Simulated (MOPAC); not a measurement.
# RM1 run of C2H4OS (thioacetic acid)

Aim: the adiabatic ionisation energy of C2H4OS (thioacetic acid) at RM1, from 2 runs. 

The calculation is run with MOPAC 23.2.5.

4 further runs of the same task are left out: 4 set aside as unsound or not needed.

**Measured values to compare with.**

From CRC Handbook of Chemistry and Physics, for the gas at 298.15 K: heat of formation -41.8 kcal/mol.

How close the calculation comes is told below.

### 1 The system as given

C2H4OS has 8 atoms, charge 0, and is taken as a singlet. As SMILES, `CC(=O)S`. All atoms were displaced at random from a relaxed shape. The run starts from this shape.

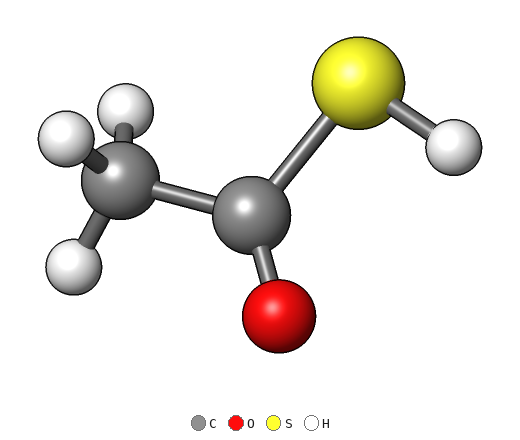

The structure, seen from a chosen angle (carbon grey, oxygen red, sulfur yellow, hydrogen white).

### 2 A structure relaxation at RM1

The input, mol.mop:

```
RM1 GRADIENTS DISP EF GNORM=0.05 CYCLES=300 PRECISE AUX(PRECISION=6) T=10M THREADS=1
C2H4OS optimise

C      0.004982 +1     1.063463 +1    -0.001506 +1
C      0.292688 +1    -0.420989 +1    -0.168796 +1
O      1.154577 +1    -0.870603 +1    -0.861156 +1
S     -0.888781 +1    -1.431710 +1     0.718209 +1
H      0.926806 +1     1.609568 +1    -0.185741 +1
H     -0.389683 +1     1.292085 +1     0.988679 +1
H     -0.738598 +1     1.351401 +1    -0.753376 +1
H     -0.367476 +1    -2.587933 +1     0.269391 +1
```

Command:

```console
$ mopac mol.mop
```

mol.out (excerpt; [...] marks lines left out):

```text
MOPAC v23.2.5
RM1 CALCULATION RESULTS
[...]
 *  GNORM      - EXIT WHEN GRADIENT NORM DROPS BELOW 0.050
[...]
           Empirical Formula: C2 H4 O S  =     8 atoms
      MOLECULAR POINT GROUP   :   C1
[...]
 CYCLE:     1 TIME:   0.008 TIME LEFT: 10.00M  GRAD.:    71.458 HEAT: -36.22663
[...]
 CYCLE:    48 TIME:   0.000 TIME LEFT: 10.00M  GRAD.:     0.033 HEAT: -38.06530
[...]
     SCF FIELD WAS ACHIEVED
[...]
                              SUM =        -38.06530 KCAL/MOL = FINAL HEAT OF FORMATION
          TOTAL ENERGY            =       -811.97507 EV
          ELECTRONIC ENERGY       =      -2273.75543 EV
          CORE-CORE REPULSION     =       1461.78037 EV
          COSMO AREA              =        106.02 SQUARE ANGSTROMS
          COSMO VOLUME            =         91.49 CUBIC ANGSTROMS
          GRADIENT NORM           =          0.03263          =       0.01153 PER ATOM
          IONIZATION POTENTIAL    =         10.125944 EV
          HOMO LUMO ENERGIES (EV) =        -10.126  0.340
          NO. OF FILLED LEVELS    =         12
          MOLECULAR WEIGHT        =         76.1130         POINT GROUP:  C1
[...]
                             CARTESIAN COORDINATES
   1    C        0.005053826     1.041214363    -0.005823761
   2    C        0.290156985    -0.410543773    -0.189136220
   3    O        1.191418329    -0.867557725    -0.851001224
   4    S       -0.892389469    -1.426239036     0.698034172
   5    H        0.880940499     1.666510145    -0.238011123
   6    H       -0.303742769     1.280004837     1.022845155
   7    H       -0.810003517     1.363621706    -0.672689432
   8    H       -0.454088313    -2.647258219     0.365255324
           Empirical Formula: C2 H4 O S  =     8 atoms
      MOLECULAR POINT GROUP   :   C1
[...]
              NET ATOMIC CHARGES AND DIPOLE CONTRIBUTIONS
  ATOM NO.   TYPE          CHARGE      No. of ELECS.   s-Pop       p-Pop
    1          C          -0.250363        4.2504     1.16005     3.09032
    2          C           0.221616        3.7784     1.24725     2.53113
    3          O          -0.278361        6.2784     1.90350     4.37486
    4          S          -0.063096        6.0631     1.92471     4.13838
    5          H           0.105295        0.8947     0.89471
    6          H           0.107052        0.8929     0.89295
    7          H           0.109460        0.8905     0.89054
    8          H           0.048398        0.9516     0.95160
 DIPOLE           X         Y         Z       TOTAL
 POINT-CHG.    -1.262     1.506     0.869     2.148
 HYBRID         0.700    -0.331    -0.553     0.952
 SUM           -0.562     1.174     0.315     1.339
[...]
 * JOB ENDED NORMALLY *
[...]
```

It took 0.12 s on 1 thread of Arm Neoverse N1, shared host.

Steps, from the record of the run:

| step | energy from the first frame kept (eV) | largest force (eV/Å) |
| --- | --- | --- |
| 0 | 0.0000 | 2.1783 |
| 2 | -0.0345 | 1.2193 |
| 4 | -0.0618 | 0.5467 |
| 6 | -0.0709 | 0.2073 |
| 8 | -0.0776 | 0.0697 |
| 10 | -0.0784 | 0.0609 |
| 12 | -0.0790 | 0.0264 |
| 14 | -0.0792 | 0.0242 |
| 16 | -0.0793 | 0.0137 |
| 18 | -0.0793 | 0.0128 |
| 20 | -0.0794 | 0.0160 |
| 22 | -0.0795 | 0.0089 |
| 24 | -0.0795 | 0.0030 |
| 26 | -0.0795 | 0.0014 |
| 28 | -0.0795 | 0.0019 |
| 30 | -0.0795 | 0.0038 |
| 32 | -0.0795 | 0.0061 |
| 34 | -0.0796 | 0.0092 |
| 36 | -0.0796 | 0.0416 |
| 38 | -0.0797 | 0.0135 |
| 40 | -0.0797 | 0.0067 |
| 42 | -0.0797 | 0.0047 |
| 44 | -0.0797 | 0.0033 |
| 46 | -0.0797 | 0.0012 |
| 47 | -0.0797 | 0.0006 |

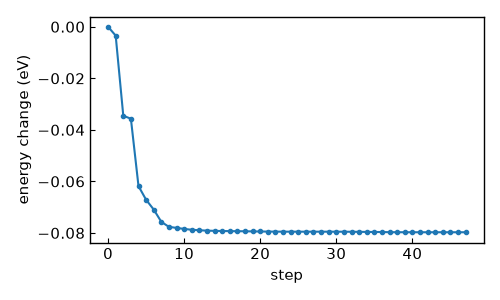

Energy along the run.

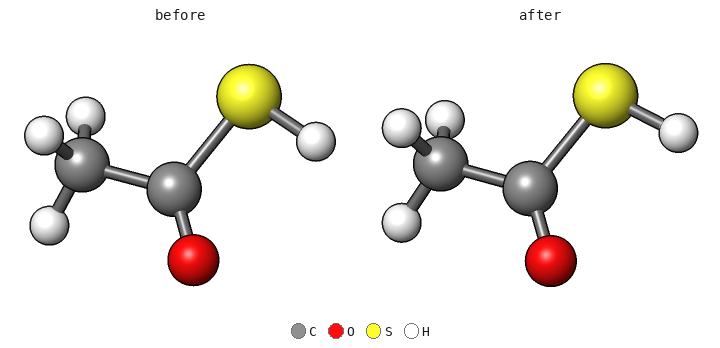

Before and after, at one scale.

After the run. Bond lengths: C1–C2 1.491 Å, C2–O3 1.208 Å, C2–S4 1.794 Å, C1–H5 1.101 Å, C1–H6 1.100 Å, C1–H7 1.101 Å, S4–H8 1.339 Å. Angles: C1–C2–O3 125.3°, C1–C2–S4 111.4°, O3–C2–S4 123.3°, C2–C1–H5 112.0°, C2–C1–H6 112.3°, C2–C1–H7 110.6°, C2–S4–H8 100.2°, H5–C1–H6 107.3°, H5–C1–H7 107.1°, H6–C1–H7 107.1°.

### 3 The doublet cation: a structure relaxation at RM1

The input, input.mop:

```
DOUBLET CHARGE=1 CYCLES=300 GNORM=0.05 DISP RM1 AUX(PRECISION=6) THREADS=1
C2H4OS

C      0.005054 +1     1.041214 +1    -0.005824 +1
C      0.290157 +1    -0.410544 +1    -0.189136 +1
O      1.191418 +1    -0.867558 +1    -0.851001 +1
S     -0.892389 +1    -1.426239 +1     0.698034 +1
H      0.880940 +1     1.666510 +1    -0.238011 +1
H     -0.303743 +1     1.280005 +1     1.022845 +1
H     -0.810004 +1     1.363622 +1    -0.672689 +1
H     -0.454088 +1    -2.647258 +1     0.365255 +1
```

Command:

```console
$ mopac input.mop
```

input.out (excerpt; [...] marks lines left out):

```text
MOPAC v23.2.5
RM1 CALCULATION RESULTS
[...]
 *  GNORM      - EXIT WHEN GRADIENT NORM DROPS BELOW 0.050
[...]
           Empirical Formula: C2 H4 O S  =     8 atoms
      MOLECULAR POINT GROUP   :   C1
[...]
 CYCLE:     1 TIME:   0.008 TIME LEFT:  2.00D  GRAD.:    60.760 HEAT:  187.9132
[...]
 CYCLE:   147 TIME:   0.000 TIME LEFT:  2.00D  GRAD.:     0.036 HEAT:  184.3995
[...]
     SCF FIELD WAS ACHIEVED
[...]
                              SUM =        184.39952 KCAL/MOL = FINAL HEAT OF FORMATION
          TOTAL ENERGY            =       -802.32808 EV
          ELECTRONIC ENERGY       =      -2240.89228 EV
          CORE-CORE REPULSION     =       1438.56421 EV
          COSMO AREA              =        107.47 SQUARE ANGSTROMS
          COSMO VOLUME            =         92.95 CUBIC ANGSTROMS
          GRADIENT NORM           =          0.03641          =       0.01287 PER ATOM
          IONIZATION POTENTIAL    =         16.097317 EV
          ALPHA SOMO LUMO (EV)    =        -16.412 -6.490
          BETA  SOMO LUMO (EV)    =        -16.097 -8.939
          NO. OF ALPHA ELECTRONS  =         12
          NO. OF BETA  ELECTRONS  =         11
          MOLECULAR WEIGHT        =         76.1130         POINT GROUP:  Cs
[...]
              NET ATOMIC CHARGES AND DIPOLE CONTRIBUTIONS
  ATOM NO.   TYPE          CHARGE      No. of ELECS.   s-Pop       p-Pop
    1          C          -0.265920        4.2659     1.16258     3.10334
    2          C           0.242245        3.7578     1.28534     2.47241
    3          O          -0.056496        6.0565     1.89780     4.15870
    4          S           0.550867        5.4491     1.92244     3.52669
    5          H           0.176700        0.8233     0.82330
    6          H           0.158376        0.8416     0.84162
    7          H           0.163159        0.8368     0.83684
    8          H           0.031069        0.9689     0.96893
 DIPOLE           X         Y         Z       TOTAL
 POINT-CHG.    -2.242     0.957     1.508     2.866
 HYBRID         0.684    -0.831    -0.370     1.138
 SUM           -1.558     0.126     1.138     1.934
[...]
                    (S**2)  =    0.782018
[...]
 * JOB ENDED NORMALLY *
[...]
```

Wall time 0.38 s (1 thread of Arm Neoverse N1, shared host).

Step by step:

| step | energy from the first frame kept (eV) | largest force (eV/Å) |
| --- | --- | --- |
| 0 | 0.0000 | 2.1112 |
| 6 | -0.1404 | 0.2308 |
| 12 | -0.1502 | 0.0834 |
| 18 | -0.1513 | 0.0068 |
| 24 | -0.1513 | 0.0027 |
| 30 | -0.1514 | 0.0017 |
| 36 | -0.1514 | 0.0937 |
| 42 | -0.1518 | 0.0468 |
| 48 | -0.1518 | 0.0969 |
| 54 | -0.1520 | 0.0538 |
| 60 | -0.1521 | 0.0123 |
| 66 | -0.1521 | 0.0360 |
| 72 | -0.1520 | 0.1485 |
| 78 | -0.1521 | 0.0687 |
| 84 | -0.1521 | 0.0299 |
| 90 | -0.1522 | 0.0054 |
| 96 | -0.1523 | 0.0070 |
| 102 | -0.1523 | 0.0063 |
| 108 | -0.1523 | 0.0067 |
| 114 | -0.1523 | 0.0017 |
| 120 | -0.1523 | 0.0030 |
| 126 | -0.1523 | 0.0075 |
| 132 | -0.1523 | 0.0069 |
| 138 | -0.1524 | 0.0031 |
| 144 | -0.1524 | 0.0012 |
| 146 | -0.1524 | 0.0007 |

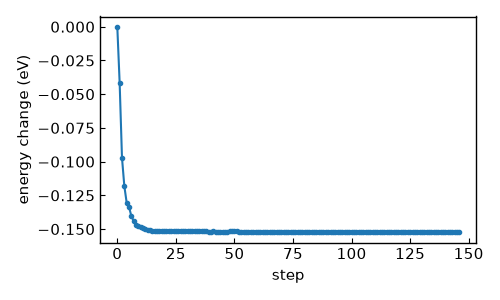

Energy along the run.

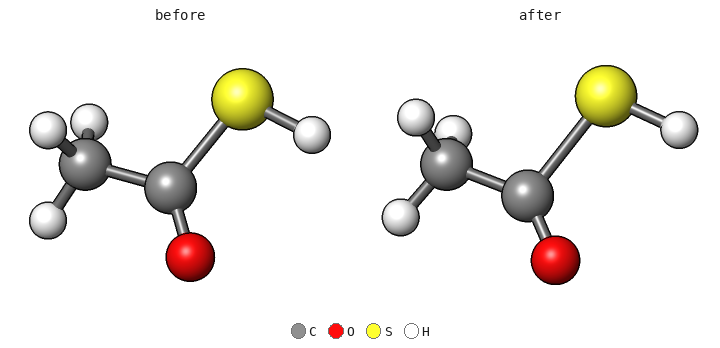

Before and after, at one scale.

After the run. Bond lengths: C1–C2 1.469 Å, C2–O3 1.174 Å, C2–S4 1.995 Å, C1–H5 1.109 Å, C1–H6 1.105 Å, C1–H7 1.106 Å, S4–H8 1.332 Å. Angles: C1–C2–O3 137.7°, C1–C2–S4 105.8°, O3–C2–S4 116.6°, C2–C1–H5 110.6°, C2–C1–H6 113.0°, C2–C1–H7 112.3°, C2–S4–H8 102.8°, H5–C1–H6 106.6°, H5–C1–H7 106.6°, H6–C1–H7 107.3°.

### 4 Summary of results

Level: RM1.

```
                                                               quantity           value
                                    run 1, RM1: total energy at the end    -29.83953 Eh
                                              run 1, RM1: dipole moment          1.34 D
                                                run 1, RM1: HOMO energy       -10.13 eV
                                                run 1, RM1: LUMO energy         0.34 eV
                                              run 1, RM1: HOMO–LUMO gap        10.47 eV
                                          run 1, RM1: heat of formation  -38.1 kcal/mol
                                doublet cation: total energy at the end    -29.48501 Eh
                             doublet cation: HOMO energy (over α and β)       -16.10 eV
                             doublet cation: LUMO energy (over α and β)        -8.94 eV
                                      doublet cation: heat of formation  184.4 kcal/mol
                                                   doublet cation: ⟨S²⟩           0.782
adiabatic ionisation energy (to the doublet cation, no zero-point term)        9.647 eV
```

What this shows: The adiabatic ionisation energy (to the doublet cation, no zero-point term) is 9.65 eV (222 kcal/mol). The optimisation (run 1, RM1) took 47 steps and changed the energy by -0.080 eV. The measured heat of formation at 298 K is -41.8 kcal/mol (CRC Handbook of Chemistry and Physics); the method is off by +3.8 kcal/mol. The optimisation (doublet cation) took 146 steps and changed the energy by -0.152 eV.
